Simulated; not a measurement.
# Bands by layer and vacuum level of bilayer SnO, part 3 of 4

How far below the vacuum do the levels of bilayer SnO lie, and where along the normal do they sit?

DFT, PBEsol, plane-wave PAW, default files, scalar-relativistic (the session's first sound run).

So far, gap on the k-mesh (eV): step 2 (relaxation) 1.96.

## Step 3: Layer-resolved bands, DOS and potential (continued)

Regions along c: top from 13.4 to 19.6 Å, middle from 9.9 to 13.4 Å.

States with weight above 0.08 nearest the zero at X of the zone, within the window kept, -7.1 to 5.8 eV (levels that the program groups as degenerate share a row):

| E (eV) | weight, total | weight, top | weight, middle |
| --- | --- | --- | --- |
| -6.84 | 2.00 | 0.85 | 0.30 |
| -3.34 | 2.00 | 0.66 | 0.69 |
| -3.32 | 2.00 | 0.83 | 0.34 |
| -3.26 | 2.00 | 0.99 | 0.01 |
| -2.96 | 2.00 | 0.91 | 0.18 |
| -1.61 | 2.00 | 0.66 | 0.68 |
| -1.38 | 2.00 | 0.85 | 0.30 |
| 2.11 | 2.00 | 0.84 | 0.31 |
| 2.63 | 2.00 | 0.58 | 0.85 |
| 4.87 | 2.00 | 0.93 | 0.10 |

States with weight above 0.08 nearest the zero at Γ of the zone, within the window kept, -7.1 to 5.8 eV (levels that the program groups as degenerate share a row):

| E (eV) | weight, total | weight, top | weight, middle |
| --- | --- | --- | --- |
| -3.52 | 1.00 | 0.40 | 0.19 |
| -2.68 | 1.00 | 0.46 | 0.08 |
| -2.66 | 1.00 | 0.46 | 0.08 |
| -1.94 | 1.00 | 0.45 | 0.10 |
| -1.72 | 1.00 | 0.45 | 0.11 |
| -0.96 | 1.00 | 0.39 | 0.23 |
| -0.04 | 1.00 | 0.32 | 0.35 |
| 2.46 | 1.00 | 0.25 | 0.50 |
| 3.27 | 1.00 | 0.41 | 0.18 |
| 3.29 | 1.00 | 0.41 | 0.15 |

States with weight above 0.08 nearest the zero at Y of the zone, within the window kept, -7.1 to 5.8 eV (levels that the program groups as degenerate share a row):

| E (eV) | weight, total | weight, top | weight, middle |
| --- | --- | --- | --- |
| -4.56 | 2.00 | 0.77 | 0.45 |
| -4.44 | 2.00 | 0.90 | 0.19 |
| -2.69 | 2.00 | 0.79 | 0.42 |
| -2.58 | 2.00 | 0.95 | 0.10 |
| -1.12 | 2.00 | 0.43 | 1.14 |
| -0.69 | 2.00 | 0.90 | 0.20 |
| 2.08 | 2.00 | 0.82 | 0.37 |
| 2.66 | 2.00 | 0.54 | 0.93 |

States with weight above 0.08 nearest the zero at S of the zone, within the window kept, -7.1 to 5.8 eV (levels that the program groups as degenerate share a row):

```csv
E (eV),"weight, total","weight, top","weight, middle"
-4.25,2.00,0.78,0.44
-4.13,2.00,0.84,0.31
-3.28,2.00,0.77,0.46
-3.06,2.00,0.84,0.32
-0.79,2.00,0.61,0.79
-0.34,2.00,0.77,0.46
2.02,2.00,0.29,1.41
3.08,2.00,0.93,0.14
3.91,2.00,0.96,0.08
4.91,2.00,0.42,1.15
```

The largest force component on a free atom is 0.069 eV/Å. The relaxation held a dispersion term that this run leaves out, so the two needn't agree; the term doesn't enter the levels.

## Step 4: With spin–orbit coupling

This step: DFT, PBEsol, plane-wave PAW, default files, with spin-orbit coupling.

Spin–orbit coupling splits and shifts levels of heavy atoms, so the bands are solved again with spinors.

Input file input.yaml:

```yaml
crystal:
  lattice:
    - [4.22197, 0.0, 0.0]
    - [0.0, 3.355005, 0.0]
    - [0.0, 0.0, 23.3058555691]
  atoms:
    - { symbol: Sn, position: [0.5071901526, 0.0, 0.6699205082] }
    - { symbol: O, position: [0.2421322329, 0.5, 0.6391624937] }
    - { symbol: O, position: [0.7443572848, 0.0, 0.5904412731] }
    - { symbol: Sn, position: [0.0063223297, 0.5, 0.5591075393] }
    - { symbol: Sn, position: [0.5063223297, 0.0, 0.4408924607] }
    - { symbol: O, position: [0.2443572848, 0.5, 0.4095587269] }
    - { symbol: O, position: [0.7421322329, 0.0, 0.3608375063] }
    - { symbol: Sn, position: [0.0071901526, 0.5, 0.3300794918] }
kpoints:
  mp_grid: { grid: [6, 8, 1] }
  band_path:
    path:
      - [0.5, 0.0, 0.0]
      - [0.0, 0.0, 0.0]
      - [0.0, 0.5, 0.0]
      - [0.5, 0.5, 0.0]
      - [0.5, 0.0, 0.0]
    npoints: 15
scf:
  occupations: { method: fermi_dirac, width: 0.02 }
  n_extra_bands: 20
hamiltonian:
  xc: pbesol
  pseudopotentials: { kind: paw_fr }
output:
  forces: true
  write_potential: true
  volumetric_format: []
  fatbands: true
magnetization:
  noncollinear: true
  spin_orbit: true
```

Run with:

```bash
dft run input.yaml --threads 4 --pin off --max-ram 8192MiB --backend cpu --events-out ev --progress --plain --runs-dir out
```

Numbers of over 12 decimals in the logs are rounded to 6 here.

Output:

```text
[...]
non-collinear run that drives no moment, with spin-orbit: no starting moment large enough to seed its density (crystal.atoms[].spin), no starting occupations that ask for one, no magnetisation constraint and no magnetic field, so the semilocal B_xc is pinned to zero
Crystal: 8 atoms, lattice volume = 330.121 Å³
Basis set: ecut = 420 eV, 6393 PW (Γ), exchange–correlation on 60×48×320 points (8 copies of the dense FFT grid, shifted against one another)
Bands: 100, of which v1, the nominal top of the filled ones, is band 80 counted from 1 (79 counted from 0)
Symmetry: 4 space group operations + 4 with time reversal
[...]
k-points: 20 of 48 (time reversal used)
Projection manifold: j_resolved (fully-relativistic pseudo-atomic orbitals)
[...]
SCF iter   1: F=—  HF=-26057.310399 eV  |F-HF|=—  |Δ(HF+E_count)|=         —  Δρ=8.33e-2  dr2=2.77e1  dr2_m=0.00e0 (ungated)  ethr=3.10e-3  |M|=0.00e0 ∫|m|=0.00e0 μB  |m|>n=0.0e0 m-floor=0.0e0 τ_xc=0.0e0  β_m=0.30  ⟨swp⟩=7.0  Hψ=10244  notcnv=0  defer=83
[...]
spin=Noncollinear: Resta preconditioning applied to the charge; magnetization (m_x, m_y, m_z) channels mix plain (no charge-response kernel on spin).
SCF iter   2: F=—  HF=-26050.613616 eV  |F-HF|=—  |Δ(HF+E_count)|=    6.70e0  Δρ=2.35e-2  dr2=1.61e0  dr2_m=0.00e0 (ungated)  ethr=3.10e-3  |M|=0.00e0 ∫|m|=0.00e0 μB  |m|>n=0.0e0 m-floor=0.0e0 τ_xc=0.0e0  β_m=0.33  ⟨swp⟩=4.2  Hψ=4150  notcnv=0  defer=260
[...]
SCF iter  10: F=-26050.203602 eV  HF=-26050.203602 eV  |F-HF|=3.52e-9  |Δ(HF+E_count)|=   1.39e-7  Δρ=2.33e-6  dr2=1.16e-8  dr2_m=0.00e0 (ungated)  ethr=1.25e-10  |M|=0.00e0 ∫|m|=0.00e0 μB  |m|>n=0.0e0 m-floor=0.0e0 τ_xc=0.0e0  ⟨swp⟩=22.9  Hψ=18381  notcnv=0
SCF 1 converged in 10 iterations: F = -26050.203602 eV  dr2 = 1.16e-8
[...]
SCF converged after 10 iterations
Magnetization: |M| = 0.0000 μB,  M = (+0.0000, +0.0000, +0.0000) μB
Absolute magnetization: 0.0000 μB (∫|m|)
  site 0: m = (+0.0000, +0.0000, +0.0000) μB, |m| = 0.0000 μB  (R = 0.87 Å)
  site 1: m = (+0.0000, +0.0000, +0.0000) μB, |m| = 0.0000 μB  (R = 0.87 Å)
  site 2: m = (+0.0000, +0.0000, +0.0000) μB, |m| = 0.0000 μB  (R = 0.87 Å)
  site 3: m = (+0.0000, +0.0000, +0.0000) μB, |m| = 0.0000 μB  (R = 0.87 Å)
  site 4: m = (+0.0000, +0.0000, +0.0000) μB, |m| = 0.0000 μB  (R = 0.87 Å)
  site 5: m = (+0.0000, +0.0000, +0.0000) μB, |m| = 0.0000 μB  (R = 0.87 Å)
  site 6: m = (+0.0000, +0.0000, +0.0000) μB, |m| = 0.0000 μB  (R = 0.87 Å)
  site 7: m = (+0.0000, +0.0000, +0.0000) μB, |m| = 0.0000 μB  (R = 0.87 Å)
Free energy (F): -26050.203602 eV
[...]
Internal energy: -26050.203602 eV  (E = F + TS)
E sigma→0 (E₀):  -26050.203602 eV
Fermi energy:    1.761346 eV
[...]
--- Forces (eV/Å), atoms counted from 1 ---
  atom   1  Sn    -0.00375798    -0.00000000     0.06341172
  atom   2  O      0.00454212     0.00000000     0.01642951
  atom   3  O      0.00892357    -0.00000000     0.01425697
  atom   4  Sn    -0.00971229     0.00000000     0.03325711
  atom   5  Sn    -0.00971229     0.00000000    -0.03325711
  atom   6  O      0.00892357    -0.00000000    -0.01425697
  atom   7  O      0.00454212     0.00000000    -0.01642951
  atom   8  Sn    -0.00375798    -0.00000000    -0.06341172
  max |Σ_I F_I| component: 9.16e-6 eV/Å
--- Band table (eV; the first three rows and the last of 20) ---
  k-point 0: bands = [... 76 lower, -0.0865, -0.0865, 0.8398, 0.8398, 3.3183, 3.3183, 4.1276, 4.1276, ... 16 higher]
  k-point 1: bands = [... 76 lower, -0.0552, -0.0529, 0.8721, 0.8754, 3.6954, 3.7032, 4.3954, 4.3968, ... 16 higher]
  k-point 2: bands = [... 76 lower, 0.0253, 0.0303, 0.8784, 0.8824, 3.4968, 3.6100, 4.4515, 4.4791, ... 16 higher]
  k-point 19: bands = [... 76 lower, 0.5205, 0.5205, 0.5506, 0.5506, 2.8397, 2.8397, 2.9355, 2.9355, ... 16 higher]
```

Run time: 5.6 min. Hardware: 4 threads of Arm Neoverse V2, shared host; peak memory 3 GiB.

Numbers from this step:

```yaml
free_energy: -26050.2036 eV
fermi_energy: 1.761 eV
gap_on_the_k_mesh: 1.734 eV
gap_on_the_path: 1.693 eV
least_direct_gap_on_the_path: 2.064 eV
valence_top_on_path: 0.0154 eV
ionisation_potential_upper_face: 5.004 eV
upper_vacuum_level_less_the_lowest_empty_level_kohn_sham_affinity: 3.311 eV
ionisation_potential_lower_face: 5.004 eV
```

Electronic bands along the path, in eV, zero at the valence-band maximum; v1 is the highest filled band, c1 the lowest empty one:

```
point     v4     v3     v2     v1    c1    c2    c3    c4
    X  -1.38  -1.38  -1.38  -1.38  2.10  2.10  2.10  2.10
    Γ  -0.97  -0.97  -0.04  -0.04  2.44  2.44  3.25  3.25
    Y  -0.69  -0.69  -0.69  -0.69  2.01  2.01  2.13  2.13
    S  -0.36  -0.36  -0.33  -0.33  1.96  1.96  2.05  2.05
    X  -1.38  -1.38  -1.38  -1.38  2.10  2.10  2.10  2.10
```

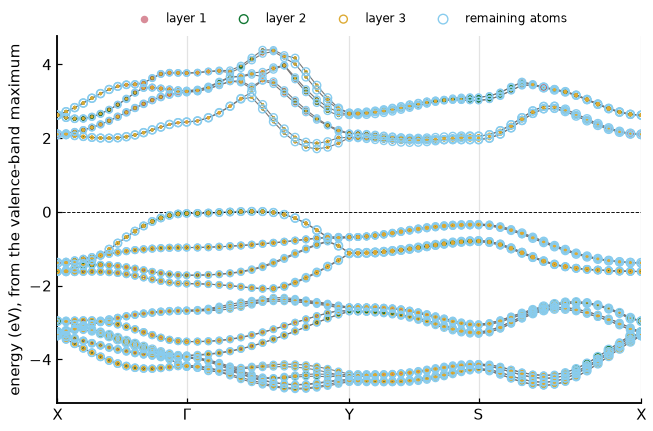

Electronic bands along the path; dots are coloured as in the legend, and their area grows with the weight.

Side by side:

```csv
quantity,this run,base run,difference
"ionisation potential, upper face (eV)",5.0041,4.9981,0.00600
upper vacuum level less the lowest empty level (Kohn–Sham affinity) (eV),3.3111,3.2221,0.0890
gap on the path (eV),1.693,1.776,-0.0830
gap on the k-mesh (eV),1.7344,1.8117,-0.0773
```

One result that differs is the gap on the path, 1.69 eV against 1.78 eV.

## Step 5: Core holes

This step: DFT, PBEsol, plane-wave PAW, default files, scalar-relativistic.

System of this step: SnO. The cell holds 16 atoms: 8 Sn and 8 O. Its edges and angles: a = 4.222 Å, b = 6.710 Å, c = 23.306 Å, α = 90.0°, β = 90.0°, γ = 90.0°. It derives from SnO. How the cell was made: sheets cut from a layered crystal; 2 sheets. Regions: L1, 2 atoms (2 Sn); L2, 2 atoms (2 O); L3, 2 atoms (2 O); rest, 10 atoms (6 Sn and 4 O). Vacuum lies along c.

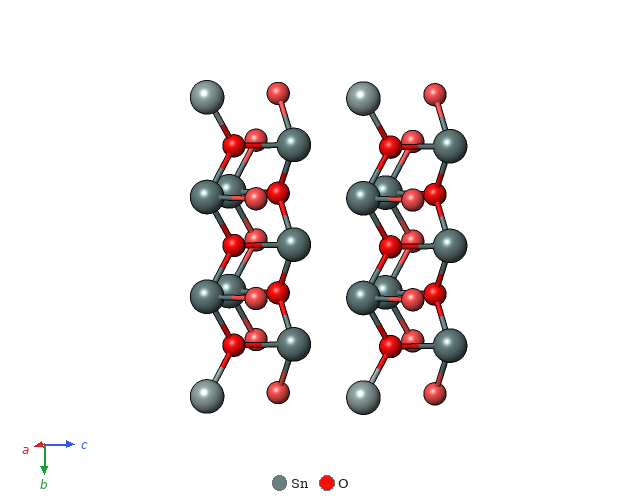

The cell of this step (tin teal, oxygen red). Some periodic images of atoms are drawn too.

XPS shifts tell sites apart. Each chosen atom gets a core hole in a self-consistent pass of its own, in a cell repeated 1×2×1 to part the hole from its images.

Input file input.yaml:

```yaml
crystal:
  lattice:
    - [4.22197, 0.0, 0.0]
    - [0.0, 6.71001, 0.0]
    - [0.0, 0.0, 23.3058555691]
  atoms:
    - { symbol: Sn, position: [0.5071901526, 0.0, 0.6699205082] }
    - { symbol: Sn, position: [0.5071901526, 0.5, 0.6699205082] }
    - { symbol: O, position: [0.2421322329, 0.25, 0.6391624937] }
    - { symbol: O, position: [0.2421322329, 0.75, 0.6391624937] }
    - { symbol: O, position: [0.7443572848, 0.0, 0.5904412731] }
    - { symbol: O, position: [0.7443572848, 0.5, 0.5904412731] }
    - { symbol: Sn, position: [0.0063223297, 0.25, 0.5591075393] }
    - { symbol: Sn, position: [0.0063223297, 0.75, 0.5591075393] }
    - { symbol: Sn, position: [0.5063223297, 0.0, 0.4408924607] }
    - { symbol: Sn, position: [0.5063223297, 0.5, 0.4408924607] }
    - { symbol: O, position: [0.2443572848, 0.25, 0.4095587269] }
    - { symbol: O, position: [0.2443572848, 0.75, 0.4095587269] }
    - { symbol: O, position: [0.7421322329, 0.0, 0.3608375063] }
    - { symbol: O, position: [0.7421322329, 0.5, 0.3608375063] }
    - { symbol: Sn, position: [0.0071901526, 0.25, 0.3300794918] }
    - { symbol: Sn, position: [0.0071901526, 0.75, 0.3300794918] }
kpoints:
  mp_grid: { grid: [6, 4, 1] }
scf:
  occupations: { method: fermi_dirac, width: 0.02 }
  n_extra_bands: 8
hamiltonian:
  xc: pbesol
  pseudopotentials: { kind: paw }
output:
  forces: true
  write_potential: true
  volumetric_format: []
  core_levels:
    shells: { Sn: "3d", O: "1s" }
    counted_from: conduction_bottom
    add_spin: always
```

Output:

```text
[...]
Crystal: 16 atoms, lattice volume = 660.242 Å³
Basis set: ecut = 420 eV, 12845 PW (Γ), exchange–correlation on 60×90×320 points (8 copies of the dense FFT grid, shifted against one another)
Bands: 88, of which v1, the nominal top of the filled ones, is band 80 counted from 1 (79 counted from 0)
Symmetry: 8 space group operations
[...]
k-points: 12 of 24 (time reversal used)
[...]
SCF iter   1: F=—  HF=-52083.913360 eV  |F-HF|=—  |Δ(HF+E_count)|=         —  Δρ=9.79e-3  dr2=7.79e-1  ethr=1.77e-3  ⟨swp⟩=6.9  Hψ=4391  notcnv=0
[...]
SCF iter   9: F=-52083.757526 eV  HF=-52083.757525 eV  |F-HF|=8.53e-9  |Δ(HF+E_count)|=   2.58e-7  Δρ=1.32e-6  dr2=9.27e-9  ethr=6.25e-11  ⟨swp⟩=18.8  Hψ=8811  notcnv=0
SCF 1 converged in 9 iterations: F = -52083.757526 eV  dr2 = 9.27e-9
[...]
── core hole 1/4: 3d of Sn 0 ──
── 3d of Sn 0: 485.807 eV over the cell without the hole, in 18 iterations ──
── core hole 2/4: 1s of O 2 ──
── 1s of O 2: 527.836 eV over the cell without the hole, in 13 iterations ──
── core hole 3/4: 1s of O 4 ──
── 1s of O 4: 527.837 eV over the cell without the hole, in 15 iterations ──
── core hole 4/4: 3d of Sn 6 ──
── 3d of Sn 6: 485.762 eV over the cell without the hole, in 19 iterations ──
SCF converged after 9 iterations
Free energy (F): -52083.757526 eV
[...]
Internal energy: -52083.757526 eV  (E = F + TS)
E sigma→0 (E₀):  -52083.757526 eV
Fermi energy:    1.799213 eV
[...]
--- Forces (eV/Å), atoms counted from 1 ---
  atom   1  Sn    -0.00206683     0.00000000     0.06903755
  atom   2  Sn    -0.00206683     0.00000000     0.06903755
  atom   3  O      0.00281317     0.00000000     0.01904424
  atom   4  O      0.00281317     0.00000000     0.01904424
  atom   5  O      0.00692395     0.00000000     0.01220267
  atom   6  O      0.00692395     0.00000000     0.01220267
  atom   7  Sn    -0.00766743    -0.00000000     0.02862397
  atom   8  Sn    -0.00766743    -0.00000000     0.02862397
  atom   9  Sn    -0.00766743    -0.00000000    -0.02862397
  atom  10  Sn    -0.00766743    -0.00000000    -0.02862397
  atom  11  O      0.00692395     0.00000000    -0.01220267
  atom  12  O      0.00692395     0.00000000    -0.01220267
  atom  13  O      0.00281317     0.00000000    -0.01904424
  atom  14  O      0.00281317     0.00000000    -0.01904424
  atom  15  Sn    -0.00206683     0.00000000    -0.06903755
  atom  16  Sn    -0.00206683     0.00000000    -0.06903755
  max |Σ_I F_I| component: 1.14e-5 eV/Å
--- Band table (eV; the first three rows and the last of 12) ---
  k-point 0: bands = [... 76 lower, -0.0775, 0.2000, 0.2000, 0.8479, 2.9704, 2.9704, 3.3524, 3.5509, ... 4 higher]
  k-point 1: bands = [... 76 lower, -0.0456, 0.1482, 0.5327, 0.8815, 2.6991, 3.5784, 3.7352, 4.1071, ... 4 higher]
  k-point 2: bands = [... 76 lower, 0.0348, 0.0348, 0.8874, 0.8874, 3.5718, 3.5718, 4.5316, 4.5316, ... 4 higher]
  k-point 11: bands = [... 76 lower, -0.0959, -0.0959, -0.0959, -0.0959, 3.7000, 3.7000, 3.7000, 3.7000, ... 4 higher]
--- Core levels from the conduction bottom, as differences alone (as output.core_levels.counted_from types it; a hole's nearest image at 4.2 Å) ---
  the holes have spin, as output.core_levels.add_spin types it
  atom         alike  shell      binding/eV   shift/eV difference/eV images/eV   SCF
  Sn 0             4     3d               –     +0.000       485.807         –    18
  O 2              4     1s               –     +0.000       527.836         –    13
  O 4              4     1s               –     +0.000       527.837         –    15
  Sn 6             4     3d               –     -0.045       485.762         –    19
  the dataset of Sn with a 3d hole: scattering error 0.004 eV; free atom: scalar-relativistic, large and small components
  the two lines of Sn's 3d: 3d3/2 +5.041 eV and 3d5/2 -3.361 eV off its levels, 2 : 3 in strength
  the dataset of O with a 1s hole: scattering error 0.001 eV (0.001 eV in the local channel); free atom: scalar-relativistic, large and small components
```

Wall time 4.9 min (4 threads); peak memory 2.1 GiB; 19 min of CPU time.

This step gave:

- free energy: -52083.7575 eV
- Fermi energy: 1.799 eV
- symmetry operations: 8
- gap on the k-mesh: 1.812 eV
- ionisation potential, upper face: 5.013 eV
- upper vacuum level less the lowest empty level (Kohn–Sham affinity): 3.201 eV
- ionisation potential, lower face: 5.013 eV

Levels are total-energy differences with one electron taken from the core. The electron stays in the lowest empty state, so these are excitation energies, not binding energies. The hole's nearest image is 4.2 Å away.

```csv
atom,region,shell,level (eV),shift (eV),"potential at nucleus, shift (V)",j lines (eV),doubts
Sn1,layer 1,3d,485.81,+0.05,-0.08,490.85 / 482.45,-
O3,layer 2,1s,527.84,-0.00,-0.02,-,-
O5,layer 3,1s,527.84,+0.00,+0.00,-,-
Sn7,other layers,3d,485.76,+0.00,+0.00,490.80 / 482.40,-
```

Levels of p, d and f shells are means over their two j lines, weighted by degeneracy; the splitting comes from the atom's own solve. Shifts count from the last listed atom of each element. With the electron kept in the cell, its attraction to the hole differs by site and enters these shifts. A higher potential at the nucleus binds core electrons more tightly, so that column is a rough initial-state shift.

The Sn 3d5/2 lines of the listed atoms alone (other atoms of the cell aren't counted), as Gaussians 0.5 eV wide, no depth weighting. Intensity against Sn 3d5/2 level; read off at these points:

```csv
Sn 3d5/2 level (eV),intensity (%)
481.40,0.00103
481.60,0.0589
481.80,1.41
482.00,14.0
482.20,57.8
482.40,99.4
482.43,100.0
482.60,71.1
482.80,21.2
483.00,2.62
483.20,0.135
483.40,0.00288
```

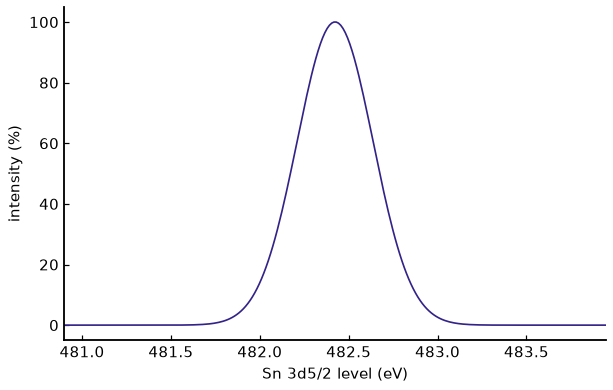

Intensity, plotted against Sn 3d5/2 level.

The intensity has structure finer than the step of the table below, so its rows give means over 0.25 eV, whole bins alone (the curve runs from 526 to 529 eV). Peaks (eV: height): 527.843: 100.

The O 1s lines of the listed atoms alone (other atoms of the cell aren't counted), as Gaussians 0.3 eV wide, no depth weighting. Intensity against O 1s level; means over each step:

```csv
O 1s level (eV),intensity (%)
527.00,0
527.25,0.0191
527.50,6.22
527.75,72.9
528.00,47.3
528.25,1.52
528.50,0.00157
```

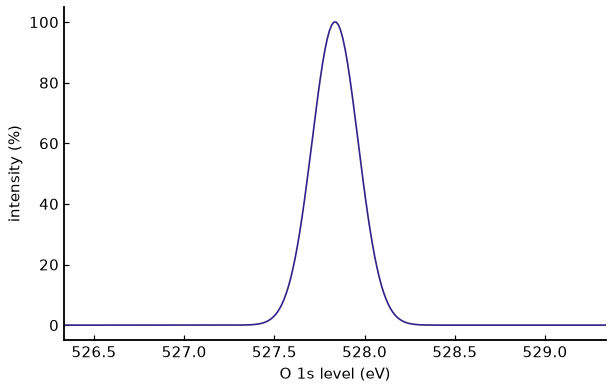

Intensity against O 1s level.

(Continued in part 4 of 4.)

[Logs are printed without paths, hosts, clocks, repeated set-up lines and the standing remarks that a program may print on its own settings, such as how far it seeks lower states.]

[Hosts, paths, dates, database ids (printed as entryN), source tags and the programs' standing remarks are cut or masked in the printed files.]

[Maps of the electrostatic potential energy from the program leave out the sawtooth potential of an applied field or a dipole correction, so their vacuum need not be flat; work functions include it.]
